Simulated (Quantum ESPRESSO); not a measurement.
# Band structure of Ga

Gallium (Ga) in the orthorhombic space group Cmce, a = 4.523 Å, b = 7.661 Å and c = 4.524 Å. The plot shows bands taken from a PBE calculation by Quantum ESPRESSO (a plane-wave cutoff of 544 eV and 10 × 10 × 8 k-points). Dots are the computed points. Zero is the Fermi level.

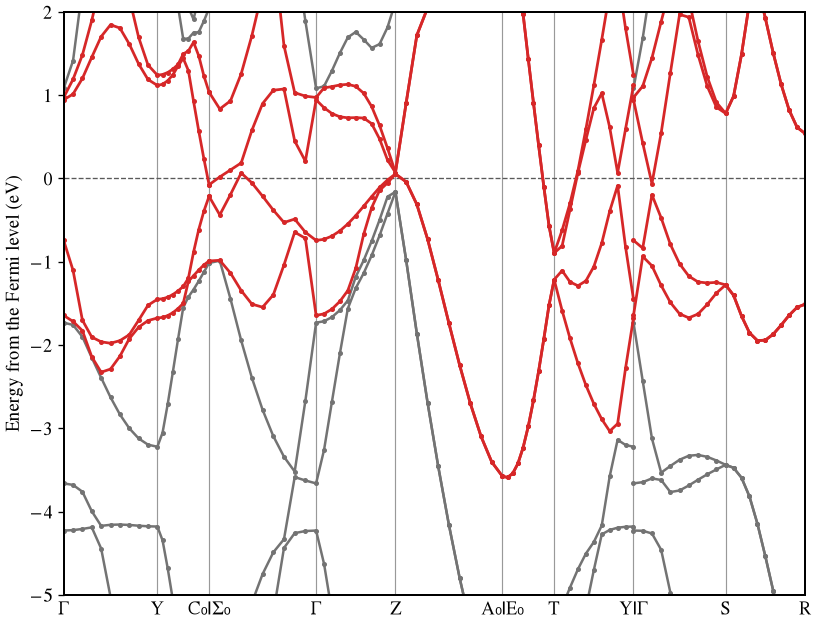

Four bands cross the Fermi level on these lines, so there is no gap. The lowest of them runs from −3.59 eV between E₀ and T (about 10 % of the way from E₀) to 0.05 eV at Z. Another, higher up, runs from −3.59 eV between E₀ and T (about 10 % of the way from E₀) to 0.07 eV between Σ₀ and Γ (about 30 % of the way from Σ₀).

Wall times in the study that this comes from, which may hold more runs than are used here (Quantum ESPRESSO's pw.x, PBE, Ga, 4 atoms, cutoff 544.2 eV), all on 4 MPI ranks of Arm Neoverse V2, shared host:

| run | k-mesh | wall time |
| --- | --- | --- |
| SCF | 10×10×8 | 77 s |
| bands at fixed density | – | 35 s |

Each time is that of one step. Some steps read the files of earlier runs, which need not all be listed here.

[This study's Quantum ESPRESSO runs used version 7.5.]
